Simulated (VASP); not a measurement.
# LaNi2As2: structure and properties in VASP, part 10 of 15

What structure and properties does PBEsol + U give LaNi2As2, and how near are they to the measured ones? The start is a computed cell from the Materials Project.

VASP 6.6.1, plane waves and PAW; the level of theory is named at each step.

Still holding for the runs below: This run allows spin, but its moments start at zero, where symmetry between the spins tends to hold them, although Ni can carry a moment. Its electron count is odd, so without a moment it is a metal by construction. A U on the itinerant d states of such a compound is hard to justify; it moves the bands at the Fermi level.

So far. Step 10 (Density, ELF and potential (PBEsol + U)): In this run the pressure is -0.04 GPa, small enough to go on. Step 11 (Band structure (PBEsol + U)): There is no gap at this level.

## Step 12: Density of states (PBEsol + U)

Level of this step: PBEsol, DFT+U (Ni d 4 eV), zero-moment start; plane waves and PAW (La, Ni, As) (VASP).

A density of states needs more k-points than a total energy; ISMEAR = -5 takes tetrahedra, and LORBIT projects the states on the PAW spheres. The mesh is finer than in the run before.

Contents of INCAR:

```
SYSTEM = LaNi2As2
PREC = Accurate
ENCUT = 400
EDIFF = 1E-06
NELM = 150
ISMEAR = -5
SIGMA = 0.2
LREAL = .FALSE.
ALGO = Normal
GGA = PS
NBANDS = 38
ISPIN = 2
MAGMOM = 0 -0 -0 0 0
LDAU = .TRUE.
LDAUTYPE = 2
LDAUL = -1 2 -1
LDAUU = 0 4 0
LDAUJ = 0 0 0
LDAUPRINT = 1
LASPH = .TRUE.
LMAXMIX = 6
AMIX = 0.2
BMIX = 1E-04
AMIX_MAG = 0.8
BMIX_MAG = 1E-04
LORBIT = 11
LWAVE = .FALSE.
LCHARG = .FALSE.
KPAR = 8
NEDOS = 2001
```

Contents of POSCAR:

```
LaNi2As2
1.0
   -2.0421749731      2.0421749731      4.8893766889
    2.0421749731     -2.0421749731      4.8893766889
    2.0421749731      2.0421749731     -4.8893766889
La Ni As
1 2 2
Direct
    0.0000000000      0.0000000000      0.0000000000
    0.2500000000      0.7500000000      0.5000000000
    0.7500000000      0.2500000000      0.5000000000
    0.6364133079      0.6364133079      0.0000000000
    0.3635866921      0.3635866921      0.0000000000
```

Contents of KPOINTS:

```
Automatic mesh
0
Gamma
11 11 11
0 0 0
```

PAW data sets: La, Ni and As (PBE family, release 64).

Launch:

```
> mpirun -np 8 vasp_std
```

The program printed:

```text
[... set-up lines as in an earlier step ...]
 entering main loop
       N       E                     dE             d eps       ncg     rms          rms(c)
DAV:   1     0.275672459726E+03    0.27567E+03   -0.12942E+04 21044   0.123E+03
DAV:   2     0.589286528072E+01   -0.26978E+03   -0.23787E+03 19414   0.243E+02
DAV:   3    -0.270622676844E+02   -0.32955E+02   -0.31037E+02 21574   0.102E+02
DAV:   4    -0.288439416659E+02   -0.17817E+01   -0.17577E+01 30278   0.218E+01
DAV:   5    -0.289124978636E+02   -0.68556E-01   -0.68432E-01 28356   0.381E+00    0.145E+01
DAV:   6    -0.283942859872E+02    0.51821E+00   -0.87448E+00 27362   0.387E+01    0.931E+00
DAV:   7    -0.276660022639E+02    0.72828E+00   -0.17726E+00 27358   0.193E+01    0.607E+00
DAV:   8    -0.276670491885E+02   -0.10469E-02   -0.65942E-01 34562   0.683E+00    0.318E+00
DAV:   9    -0.275828993973E+02    0.84150E-01   -0.23131E-01 31142   0.559E+00    0.110E+00
DAV:  10    -0.275734509803E+02    0.94484E-02   -0.35706E-02 28786   0.119E+00    0.679E-01
DAV:  11    -0.275734246253E+02    0.26355E-04   -0.99709E-03 36342   0.721E-01    0.256E-01
DAV:  12    -0.275737129222E+02   -0.28830E-03   -0.23698E-03 29156   0.242E-01    0.173E-01
DAV:  13    -0.275741954154E+02   -0.48249E-03   -0.15922E-03 32008   0.219E-01    0.598E-02
DAV:  14    -0.275742329498E+02   -0.37534E-04   -0.22202E-04 31186   0.656E-02    0.532E-02
DAV:  15    -0.275742685301E+02   -0.35580E-04   -0.90379E-05 31670   0.415E-02    0.403E-02
DAV:  16    -0.275742886012E+02   -0.20071E-04   -0.20872E-04 31988   0.962E-02    0.177E-02
DAV:  17    -0.275742905305E+02   -0.19292E-05   -0.27395E-05 33432   0.388E-02    0.102E-02
DAV:  18    -0.275742908304E+02   -0.29991E-06   -0.28899E-06 23838   0.688E-03
   1 F= -.27574291E+02 E0= -.27574291E+02  d E =0.000000E+00  mag=     0.0000
 -----------------------------------------------------------------------------
|                                                                             |
|           W    W    AA    RRRRR   N    N  II  N    N   GGGG   !!!           |
|           W    W   A  A   R    R  NN   N  II  NN   N  G    G  !!!           |
|           W    W  A    A  R    R  N N  N  II  N N  N  G       !!!           |
|           W WW W  AAAAAA  RRRRR   N  N N  II  N  N N  G  GGG   !            |
|           WW  WW  A    A  R   R   N   NN  II  N   NN  G    G                |
|           W    W  A    A  R    R  N    N  II  N    N   GGGG   !!!           |
|                                                                             |
|     Tetrahedron method does not include variations of the Fermi             |
|     occupations, so forces and stress will be inaccurate. We suggest        |
|     using a different smearing scheme ISMEAR = 1 or 2 for metals in         |
|     relaxations.                                                            |
|                                                                             |
 -----------------------------------------------------------------------------
```

The job ended after 3 min (8 MPI ranks of Intel Xeon Platinum 8259CL at 2.50GHz (Skylake/Cascade Lake), shared host; peak memory 5 GiB).

Parts of OUTCAR (step 12):

```text
   k-points           NKPTS =    126   k-points in BZ     NKDIM =    126   number of bands    NBANDS=     38

   NELECT =      41.0000    total number of electrons

atom =   2  type =  2  l = 2

 onsite density matrix

spin component  1

  0.9215 -0.0000 -0.0000  0.0000 -0.0000
 -0.0000  0.8636 -0.0000 -0.0000  0.0000
 -0.0000 -0.0000  0.8783  0.0000 -0.0000
  0.0000 -0.0000  0.0000  0.8636  0.0000
 -0.0000  0.0000 -0.0000  0.0000  0.8499

spin component  2

 occupancies and eigenvectors

  o =  0.8499  v =  0.0000  0.0000  0.0000  0.0000  0.0000  0.0000  0.0000  0.0000  0.0000  1.0000      0.0000  0.0000  0.0000  0.0000  0.0000  0.0000  0.0000  0.0000  0.0000  0.0000
  o =  0.8499  v =  0.0000 -0.0000 -0.0000 -0.0000  1.0000  0.0000  0.0000  0.0000  0.0000  0.0000      0.0000  0.0000  0.0000  0.0000  0.0000  0.0000  0.0000  0.0000  0.0000  0.0000
  o =  0.8636  v =  0.0000  0.0000  0.0000  0.0000  0.0000  0.0000 -0.9999  0.0000  0.0102  0.0000      0.0000  0.0000  0.0000  0.0000  0.0000  0.0000  0.0000  0.0000  0.0000  0.0000
  o =  0.8636  v =  0.0000  0.0000  0.0000  0.0000  0.0000  0.0000 -0.0102 -0.0000 -0.9999  0.0000      0.0000  0.0000  0.0000  0.0000  0.0000  0.0000  0.0000  0.0000  0.0000  0.0000
  o =  0.8636  v =  0.0000 -0.9054 -0.0000  0.4246  0.0000  0.0000  0.0000  0.0000  0.0000  0.0000      0.0000  0.0000  0.0000  0.0000  0.0000  0.0000  0.0000  0.0000  0.0000  0.0000
  o =  0.8636  v =  0.0000 -0.4246  0.0000 -0.9054 -0.0000  0.0000  0.0000  0.0000  0.0000  0.0000      0.0000  0.0000  0.0000  0.0000  0.0000  0.0000  0.0000  0.0000  0.0000  0.0000
  o =  0.8783  v =  0.0000  0.0000  0.0000  0.0000  0.0000  0.0000  0.0000  1.0000 -0.0000 -0.0000      0.0000  0.0000  0.0000  0.0000  0.0000  0.0000  0.0000  0.0000  0.0000  0.0000
  o =  0.8783  v =  0.0000 -0.0000  1.0000  0.0000  0.0000  0.0000  0.0000  0.0000  0.0000  0.0000      0.0000  0.0000  0.0000  0.0000  0.0000  0.0000  0.0000  0.0000  0.0000  0.0000
  o =  0.9215  v =  1.0000  0.0000  0.0000  0.0000  0.0000  0.0000  0.0000  0.0000  0.0000  0.0000      0.0000  0.0000  0.0000  0.0000  0.0000  0.0000  0.0000  0.0000  0.0000  0.0000
  o =  0.9215  v =  0.0000  0.0000  0.0000  0.0000  0.0000  1.0000  0.0000  0.0000  0.0000  0.0000      0.0000  0.0000  0.0000  0.0000  0.0000  0.0000  0.0000  0.0000  0.0000  0.0000

atom =   3  type =  2  l = 2

 onsite density matrix

spin component  1

  0.9215  0.0000 -0.0000  0.0000 -0.0000
  0.0000  0.8636  0.0000 -0.0000  0.0000
 -0.0000  0.0000  0.8783  0.0000 -0.0000
  0.0000 -0.0000  0.0000  0.8636  0.0000
 -0.0000  0.0000 -0.0000  0.0000  0.8499

spin component  2

 occupancies and eigenvectors

  o =  0.8499  v =  0.0000  0.0000  0.0000  0.0000  0.0000  0.0000  0.0000  0.0000 -0.0000 -1.0000      0.0000  0.0000  0.0000  0.0000  0.0000  0.0000  0.0000  0.0000  0.0000  0.0000
  o =  0.8499  v =  0.0000  0.0000  0.0000 -0.0000 -1.0000  0.0000  0.0000  0.0000  0.0000  0.0000      0.0000  0.0000  0.0000  0.0000  0.0000  0.0000  0.0000  0.0000  0.0000  0.0000
  o =  0.8636  v =  0.0000  0.0000  0.0000  0.0000  0.0000  0.0000 -0.9716 -0.0000 -0.2367 -0.0000      0.0000  0.0000  0.0000  0.0000  0.0000  0.0000  0.0000  0.0000  0.0000  0.0000
  o =  0.8636  v =  0.0000  0.0000  0.0000  0.0000  0.0000  0.0000  0.2367 -0.0000 -0.9716  0.0000      0.0000  0.0000  0.0000  0.0000  0.0000  0.0000  0.0000  0.0000  0.0000  0.0000
  o =  0.8636  v =  0.0000  0.7325  0.0000 -0.6808  0.0000  0.0000  0.0000  0.0000  0.0000  0.0000      0.0000  0.0000  0.0000  0.0000  0.0000  0.0000  0.0000  0.0000  0.0000  0.0000
  o =  0.8636  v =  0.0000 -0.6808 -0.0000 -0.7325  0.0000  0.0000  0.0000  0.0000  0.0000  0.0000      0.0000  0.0000  0.0000  0.0000  0.0000  0.0000  0.0000  0.0000  0.0000  0.0000
  o =  0.8783  v =  0.0000  0.0000  0.0000  0.0000  0.0000  0.0000  0.0000 -1.0000  0.0000 -0.0000      0.0000  0.0000  0.0000  0.0000  0.0000  0.0000  0.0000  0.0000  0.0000  0.0000
  o =  0.8783  v =  0.0000  0.0000 -1.0000  0.0000 -0.0000  0.0000  0.0000  0.0000  0.0000  0.0000      0.0000  0.0000  0.0000  0.0000  0.0000  0.0000  0.0000  0.0000  0.0000  0.0000
  o =  0.9215  v =  1.0000  0.0000  0.0000  0.0000  0.0000  0.0000  0.0000  0.0000  0.0000  0.0000      0.0000  0.0000  0.0000  0.0000  0.0000  0.0000  0.0000  0.0000  0.0000  0.0000
  o =  0.9215  v =  0.0000  0.0000  0.0000  0.0000  0.0000  1.0000  0.0000  0.0000  0.0000  0.0000      0.0000  0.0000  0.0000  0.0000  0.0000  0.0000  0.0000  0.0000  0.0000  0.0000

 E-fermi :   9.2292

 spin component 1
 k-point     1 :       0.0000    0.0000    0.0000
  band No.  band energies     occupation
    ...
     16       7.3552      1.00000
     17       7.3552      1.00000
     18       7.4132      1.00000
     19       7.7760      1.00000
     20       8.3576      1.00000
     21       9.7322     -0.00109
     22       9.7322      0.00000
     23      11.0303      0.00000
     24      11.7869      0.00000
     25      11.8976      0.00000
    ...

 k-point     2 :       0.0909   -0.0000    0.0000
  band No.  band energies     occupation
    ...
     16       7.2922      1.00000
     17       7.3406      1.00000
     18       7.3720      1.00000
     19       7.8815      1.00000
     20       8.3416      1.00000
     21       9.5945     -0.06334
     22       9.7600      0.00000
     23      11.1633      0.00000
     24      11.7857      0.00000
     25      11.8989      0.00000
    ...

  Total       -0.0813466     -0.0813466      0.1557709      0.0000000      0.0000000     -0.0000000
  in kB       -1.5979028     -1.5979028      3.0598309      0.0000000      0.0000000     -0.0000000
  external PRESSURE =      -0.0453249 kB  Pullay stress =       0.0000000 kB

 POSITION                                       TOTAL-FORCE (eV/Angst)
 -----------------------------------------------------------------------------------
      0.00000      0.00000      0.00000         0.000000      0.000000      0.000000
      2.04217      0.00000      2.44469         0.000000      0.000000     -0.000000
      0.00000      2.04217      2.44469         0.000000      0.000000      0.000000
      0.00000      0.00000      6.22333        -0.000000     -0.000000     -0.041476
      0.00000      0.00000      3.55542         0.000000      0.000000      0.041476
 -----------------------------------------------------------------------------------
    total drift:                                0.000000     -0.000000     -0.000000

  FREE ENERGIE OF THE ION-ELECTRON SYSTEM (eV)
  ---------------------------------------------------
  free  energy   TOTEN  =       -27.5742908304 eV

  energy  without entropy=      -27.5742908304  energy(sigma->0) =      -27.57429083

 magnetization (x)
# of ion       s       p       d       f       tot
--------------------------------------------------
    1        0.000  -0.000  -0.000   0.000   0.000
    2        0.000   0.000   0.000   0.000   0.000
    3        0.000   0.000   0.000   0.000   0.000
    4       -0.000  -0.000   0.000   0.000  -0.000
    5       -0.000  -0.000   0.000   0.000  -0.000
--------------------------------------------------
tot          0.000  -0.000  -0.000   0.000   0.000

[... 6 parts as in an earlier step ...]

[... 12 further parts left out ...]
```

With tetrahedra the forces and stress of a metal are not exact derivatives of the energy.

This step gave:

```
irreducible k-points   : 126
Fermi energy           : 9.229 eV
pressure               : -0.004532 GPa
DOS at the Fermi level : 1.911 states/eV/cell
```

The density of states has structure finer than the step of the table below, so its rows give means over 1 eV, whole bins alone (the curve runs from -12.0 to 2.56 eV). Peaks (eV: height): total -4.4: 8.22, -2.3: 14.2, -1.1: 9.18, 2.4: 14.4; Ni d -3.3: 4.98, -2.8: 5.61, -2.3: 12.5, -1.1: 6.81; As p -5.9: 0.725, -4.4: 2.12, -3.6: 1.44, -0.8: 0.544; La d -3.3: 0.206, -0.8: 0.537, 0.6: 0.257, 2.3: 0.774.

States under -12.0 eV and over 2.6 eV are left out; both spin channels agree and are summed. Table of density of states by energy, zero at the Fermi level; means over each step; 7 of 8 lines; values in states/eV/cell:

```tsv
energy (eV)	total	Ni d	La f	As p	La d	Ni p	Ni s
-11	1.95	0.103	0.00275	0.0264	0.0128	0.0983	0.0854
-10	0.0414	0.00425	1.1e-4	4.6e-4	1.0e-4	0.00173	1.9e-4
-9	0	0	0	0	0	0	0
-8	0	0	0	0	0	0	0
-7	0.00509	6.9e-4	0	0.00135	2.1e-4	5.0e-7	5.0e-4
-6	1.98	0.266	0.00576	0.475	0.0479	0.0433	0.298
-5	2.32	0.565	0.00738	0.551	0.0468	0.0975	0.168
-4	5.67	2.37	0.0232	1.25	0.124	0.297	0.0776
-3	5.59	4.17	0.0171	0.213	0.0996	0.104	0.0214
-2	7.79	6.56	0.0275	0.126	0.117	0.103	0.0301
-1	4.61	2.91	0.0376	0.305	0.236	0.143	0.0702
0	1.91	0.773	0.0777	0.233	0.166	0.100	0.0248
1	2.08	0.517	0.252	0.305	0.207	0.0795	0.0438
2	5.41	0.361	3.26	0.145	0.409	0.103	0.0875
```

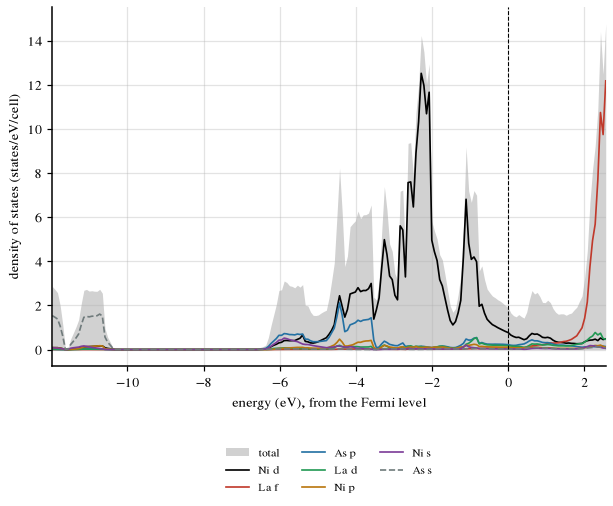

Density of states, plotted against energy.

The finer mesh and the other smearing move the Fermi level by -0.00 eV from the 8×8×8 run, a small shift, which tests the Fermi level alone. Of the states within 0.3 eV of the Fermi level, the largest shares in the PAW spheres are Ni d 40 %, As p 12 % and La d 9 %. The rest lies in smaller channels or between the spheres.

(Part 10 of 15 ends here.)

[Lines on the potential files, build, host, timing and source positions are cut from VASP's logs without a mark.]

[Logs are printed without paths, hosts, clocks, repeated set-up lines and the standing remarks that a program may print on its own settings, such as how far it seeks lower states.]

[Hosts, paths, dates, database ids (printed as entryN), source tags and the programs' standing remarks are cut or masked in the printed files.]

[A measured line is paired with the nearest computed mode of its activity, which favours agreement.]

[In band tables of VASP the shares of atoms and orbitals are scaled to a sum of 1 inside the atoms' spheres.]
